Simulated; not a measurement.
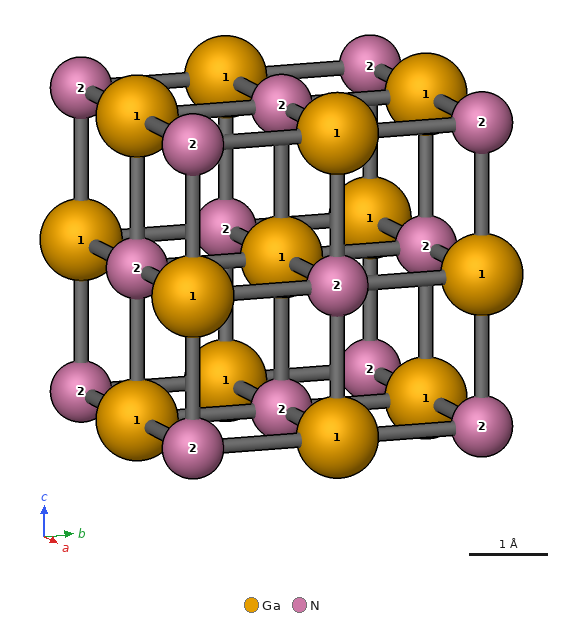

**Figure 1.** The input geometry (ball-and-stick view of the cell 4 times as large as that of the calculation, set on its symmetry axes, seen slightly off an axis; atoms are numbered from 1 in the order of the input). Near neighbours in the crystal (not all of them lie inside the picture): Ga has 6 N at 1.99 Å; N has 6 Ga at 1.99 Å.

# GaN: field-gradient calculation

GaN (2 atoms in the cell), computed with DFT, LDA, plane-wave PAW, default files, scalar-relativistic, frozen cores, no spin polarisation.

It belongs to a series of runs on one base structure; here: functional LDA at the relaxed positions. Figures and captions count atoms from 1; the log counts them from 0 in places.

What the program printed:
```
Warning: [file] the record states the generating functional pbe (its physics header spells it `PBE`), which answers neither for hamiltonian.xc's functional nor for the lda family's, and the run keeps its frozen core as the file was made (hamiltonian.pseudopotentials.frozen_core says where one is remade) — results may be inconsistent (PPs are generated against a specific XC)
Warning: [file] the record states the generating functional pbe (its physics header spells it `PBE`), which answers neither for hamiltonian.xc's functional nor for the lda family's, and the run keeps its frozen core as the file was made (hamiltonian.pseudopotentials.frozen_core says where one is remade) — results may be inconsistent (PPs are generated against a specific XC)
Engine: dft, x86_64-unknown-linux-gnu
Pseudopotentials: kind: paw
Pseudopotential: Ga, paw, valence charge 13, recommended cutoff 420 eV (normal), Ga.paw
Pseudopotential: N, paw, valence charge 5, recommended cutoff 420 eV (normal), N.paw
Functional definition: SPW92
  exchange = slater_x
  correlation = pw_c
Crystal: 2 atoms, lattice volume = 15.821 Å³
Basis set: ecut = 420 eV, 331 PW (Γ)
Bands: 13, of which v1, the nominal top of the filled ones, is band 9 counted from 1 (8 counted from 0)
Symmetry: 48 space group operations
Space group: Fm-3m (ITA 225), of the structure as read, at distance tolerance 2.5e-5 Å
k-points: 84 of 2197
Non-local potential: Ga, projectors of the file, l = 0: 2, l = 1: 2, l = 2: 3, l = 3: 1
Non-local potential: N, projectors of the file, l = 0: 2, l = 1: 2, l = 2: 1
PAW form: soft (Blöchl's): semilocal exchange-correlation on the pseudo side does not see the compensation charge
PAW frozen core: Ga, as the file was generated: the input asks for it (`frozen_core: stored`)
PAW frozen core: N, as the file was generated: the input asks for it (`frozen_core: stored`)
PAW one-centre angular grid: Ga, 590 points (default); XC on 64 Gauss nodes
PAW one-centre angular grid: N, 110 points (default); XC on 64 Gauss nodes
Initial density: superposition of atomic densities (neutral atoms: chi_scale 0, normalization atom), corrected by the library's trained network
Initial wavefunctions: pseudopotential atomic-orbital guess
Functional: x = slater, c = lda
SCF iter   1: F=—  HF=-4080.887809 eV  |F-HF|=—  |Δ(HF+E_count)|=         —  Δρ=1.76e-2  dr2=3.52e-2  ethr=1.77e-3  ⟨swp⟩=4.6  Hψ=5636  notcnv=0
preconditioner: auto → none  [insulator: Δε(μ)=1.541 eV  Ē_g=20.868 eV  σ=0.020 eV  W_gap=1.00  n_scr=8 (ndim 8)  ℏωp=39.6 eV  f_vac=0.000  D(μ)=0.00/eV (n_scr^D=0)  ε∞_Penn≈4.6]
SCF iter   2: F=—  HF=-4080.873161 eV  |F-HF|=—  |Δ(HF+E_count)|=   1.46e-2  Δρ=4.39e-3  dr2=1.40e-3  ethr=1.96e-4  ⟨swp⟩=2.7  Hψ=2779  notcnv=0
SCF iter   3: F=—  HF=-4080.872633 eV  |F-HF|=—  |Δ(HF+E_count)|=   5.28e-4  Δρ=1.43e-3  dr2=1.21e-4  ethr=7.76e-6  ⟨swp⟩=2.2  Hψ=1828  notcnv=0
SCF iter   4: F=—  HF=-4080.872604 eV  |F-HF|=—  |Δ(HF+E_count)|=   2.93e-5  Δρ=5.99e-4  dr2=2.41e-5  ethr=6.74e-7  ⟨swp⟩=2.3  Hψ=1825  notcnv=0
SCF iter   5: F=—  HF=-4080.872589 eV  |F-HF|=—  |Δ(HF+E_count)|=   1.47e-5  Δρ=2.64e-5  dr2=3.73e-8  ethr=1.34e-7  ⟨swp⟩=2.0  Hψ=1782  notcnv=0
SCF iter   6: F=-4080.872589 eV  HF=-4080.872589 eV  |F-HF|=5.12e-10  |Δ(HF+E_count)|=   1.45e-8  Δρ=4.60e-6  dr2=8.71e-10  ethr=2.07e-10  ⟨swp⟩=5.1  Hψ=6132  notcnv=0
SCF 1 converged in 6 iterations: F = -4080.872589 eV  dr2 = 8.71e-10
  greatest PAW one-centre occupation: 0.998 electrons in one spin orbital (limit 2), on the Ga atom at site 0 (counted from 0), in its partial waves of l = 2
SCF converged after 6 iterations
Free energy (F): -4080.872589 eV
Harris-Foulkes:  -4080.872589 eV  (|F-HF|=5.12e-10)
Internal energy: -4080.872589 eV  (E = F + TS)
E sigma→0 (E₀):  -4080.872589 eV
Fermi energy:    17.124794 eV
--- Per-component energies (eV) ---
  E_band       = 96.536801
  E_kinetic    = 257.098506
  E_local      = -1514.048887  (includes V_loc(G=0)·N_el)
  E_nonlocal   = 478.812420
  E_hartree    = 730.830194
  E_xc         = -130.972962
  E_vxc        = -138.395421  (∫ρ·V_xc dr)
  E_paw        = -2039.620186  (= ΣΔE_a)
  E_vpaw       = -448.590141  (= ΣTr[D̂ρ^β])
  E_aug_tail   = 0.000107  (compensation charges beyond the density's cutoff)
  E_ewald      = -1862.971781
  E_smearing   = -0.000000  (= −TS)
  E_closure    = 0.000000  (closes the sum)
  Σ components = -4080.872589   (vs F -4080.872589, Δ=0.00e0)
--- Forces (eV/Å), atoms counted from 1 ---
  atom   1  Ga     0.00000000     0.00000000     0.00000000
  atom   2  N     -0.00000000     0.00000000    -0.00000000
  max |Σ_I F_I| component: 3.17e-29 eV/Å
--- Stress (GPa, compression-positive) ---
       50.212416       0.000000      -0.000000
        0.000000      50.212416       0.000000
        0.000000       0.000000      50.212416
  P = ⅓ Tr σ = 50.2124 GPa (502.124 kbar)
--- PAW observables at the nuclei: V_zz in 10²¹ V/m², potentials from the cell's mean, atoms counted from 1 ---
  atom   1  Ga V_zz =    -0.000000   η = 0.0000   by run symmetry: forbidden   C_q = -0.0000 MHz
            electrostatic potential = -4141.438575 V   contact ρ = none
  atom   2  N  V_zz =    +0.000000   η = 0.0000   by run symmetry: forbidden   C_q = +0.0000 MHz
            electrostatic potential = -525.716547 V   contact ρ = none
--- Band table (eV; the first three rows and the last of 84) ---
  k-point 0: bands = ["-2.8959", "2.0857", "2.0857", "2.0857", "2.2421", "2.2421", "15.4870", "15.4870", "15.4870", "20.7629", "31.8493", "31.8493", "31.8493"]
  k-point 1: bands = ["-2.7574", "2.0752", "2.0959", "2.0959", "2.2261", "2.2261", "14.8339", "15.5152", "15.5152", "21.2467", "29.9317", "31.6652", "31.6652"]
  k-point 2: bands = ["-2.3483", "2.0452", "2.0900", "2.0900", "2.2166", "2.2166", "13.3432", "15.5970", "15.5970", "22.1553", "28.1075", "30.6166", "30.6166"]
  k-point 83: bands = ["-0.0213", "2.0040", "2.0431", "2.1165", "2.5312", "5.3215", "9.3949", "10.1135", "11.4481", "22.6425", "27.1543", "27.2256", "28.5580"]
--- Löwdin populations: 2 sites ---
  site symbol       q [e]
     0     Ga     12.1656
     1      N      5.7849
  spilling = 0.002750 (of n_electrons = 18.000000)
```

File populations.tsv:
```
# site	symbol	l	j	q
# orbitals = lowdin
# n_electrons = 18.000000
# spilling = 0.002750
0	Ga	0_4S	-	0.714199
0	Ga	1_4P	-	1.468626
0	Ga	2_3D	-	9.982794
1	N	0_2S	-	1.385039
1	N	1_2P	-	4.399844
```

File v_z.tsv:
```
# z_ang	v_es[eV]	v_tot[eV]
# format = dft-planar-average/11
# xc	lda
# density_cutoff_ev	1680
# datasets	Ga=:simpson_from_first_knot:soft	N=:simpson_from_first_knot:soft
# lattice	0.000000000	1.992500000	1.992500000
# lattice	1.992500000	0.000000000	1.992500000
# lattice	1.992500000	1.992500000	0.000000000
# sites	2
# site	31	1.992500000	1.992500000	1.992500000
# site	7	0.000000000	0.000000000	0.000000000
0.000000	6.296931e0	-7.309594e0
0.140891	6.530649e0	-7.053922e0
0.281782	7.061922e0	-6.455899e0
0.422673	7.636303e0	-5.774380e0
0.563564	8.148266e0	-5.138484e0
0.704455	8.506034e0	-4.680013e0
0.845346	8.533125e0	-4.603798e0
0.986237	8.147270e0	-4.986937e0
1.127128	7.657142e0	-5.492748e0
1.268019	7.352807e0	-5.808473e0
1.408910	7.246465e0	-5.917818e0
1.549801	7.352807e0	-5.808473e0
1.690692	7.657142e0	-5.492748e0
1.831583	8.147270e0	-4.986937e0
1.972474	8.533125e0	-4.603798e0
2.113365	8.506034e0	-4.680013e0
2.254256	8.148266e0	-5.138484e0
2.395147	7.636303e0	-5.774380e0
2.536038	7.061922e0	-6.455899e0
2.676929	6.530649e0	-7.053922e0
```

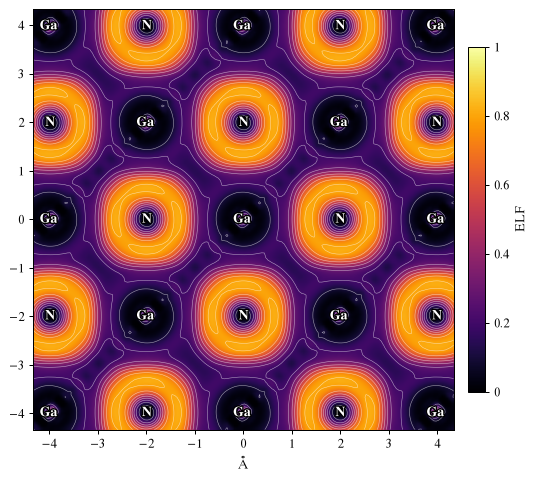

**Figure 2.** Electron localisation function on the (001) plane of the conventional cell. Atoms in the plane: Ga and N. Ga–N (1.99 Å): the ELF is about 0.40 at the midpoint. In a PAW calculation such maps are meaningful between the atoms, not at the nuclei.

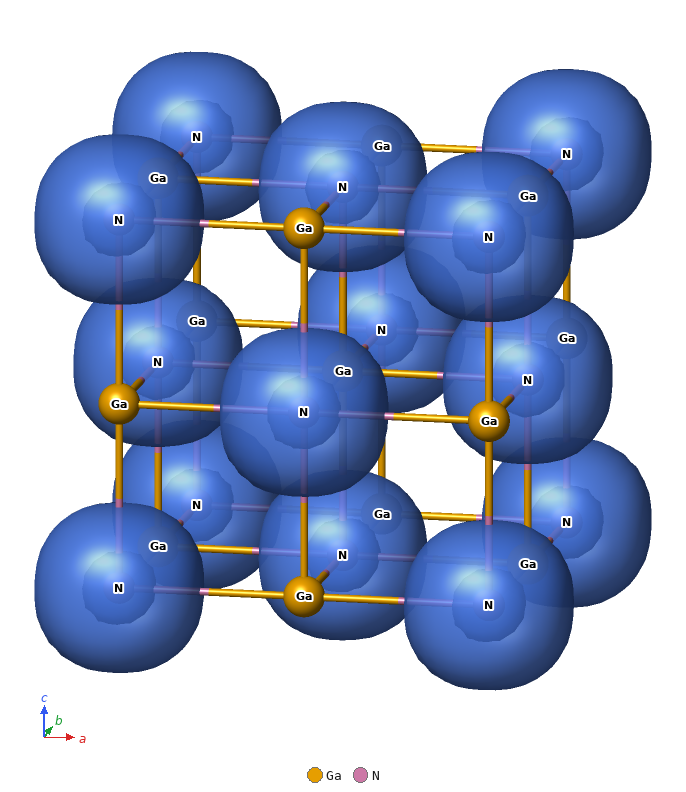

**Figure 3.** Isosurface of the ELF at 0.6 (blue), seen slightly off an axis. Core shells and regions of very low density are left out. Sticks mark near contacts. The outline is the cell set on symmetry axes. Profiles from the grid: Ga–N (1.99 Å): the ELF is about 0.40 at the midpoint.

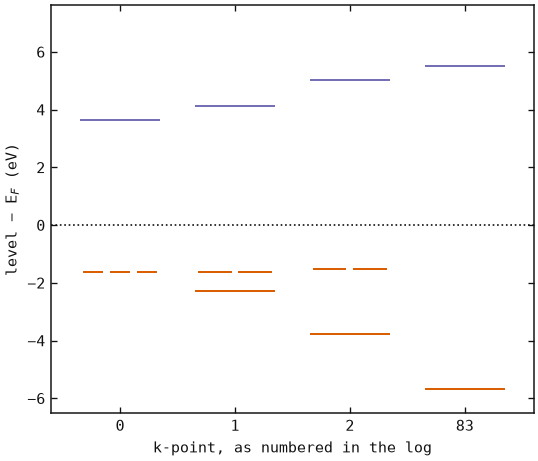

**Figure 4.** Kohn–Sham levels near the Fermi level (dotted) at the few k-points that the log prints; levels within 0.02 eV of each other stand side by side. Among these points the highest filled and lowest empty levels are 5.17 eV apart; the gap on the full mesh, 1.71 eV, has an edge at a point that isn't printed.

The run was set up as follows.

The input:
```yaml
crystal:
  lattice:
    - [0.0, 1.9925, 1.9925]
    - [1.9925, 0.0, 1.9925]
    - [1.9925, 1.9925, 0.0]
  atoms:
    - { symbol: Ga, position: [0.5, 0.5, 0.5] }
    - { symbol: "N", position: [0.0, 0.0, 0.0] }
kpoints:
  mp_grid: { grid: [13, 13, 13] }
scf:
  occupations: { method: fermi_dirac, width: 0.02 }
hamiltonian:
  xc: lda
  pseudopotentials: { kind: paw, frozen_core: stored }
output:
  forces: true
  stress: true
  populations: true
  efg: { quadrupole_moments_barn: { Ga: 0.107, "N": 0.02044 } }
  write_density: true
  write_potential: true
  elf: true
  volumetric_format: npy
```

Launched with:
```bash
dft run input.yaml --threads 1 --pin off --max-ram 3072MiB --backend cpu --events-out ev --progress --plain --runs-dir out
```

Results in brief:

```json
{"quantity": "outcome", "value": "converged"}
{"quantity": "space group (tolerance 0.01 Å)", "value": "Fm-3m (225)"}
{"quantity": "electrons treated", "value": "18"}
{"quantity": "free energy", "value": "−4080.8726 eV"}
{"quantity": "Fermi energy", "value": "17.125 eV"}
{"quantity": "gap on the k-point mesh", "value": "1.71 eV"}
{"quantity": "pressure", "value": "50.21 GPa"}
{"quantity": "field gradient V_zz (10²¹ V/m²)", "value": "zero at all sites"}
{"quantity": "largest force (length of the vector), held atoms and coordinates included", "value": "under 0.001 eV/Å"}
{"quantity": "hardware", "value": "1 thread of Intel Xeon @ 2.50GHz (Skylake/Cascade Lake), 189 GiB of memory available, shared host"}
{"quantity": "wall time", "value": "4.8 s"}
{"quantity": "peak memory", "value": "0.31 GiB"}
```

Notes:

The source structure is a doubtful database entry. Warnings of the run: the PAW datasets were made with another functional. The cell is under a pressure of 50 GPa at this level, so it is not at its equilibrium volume.
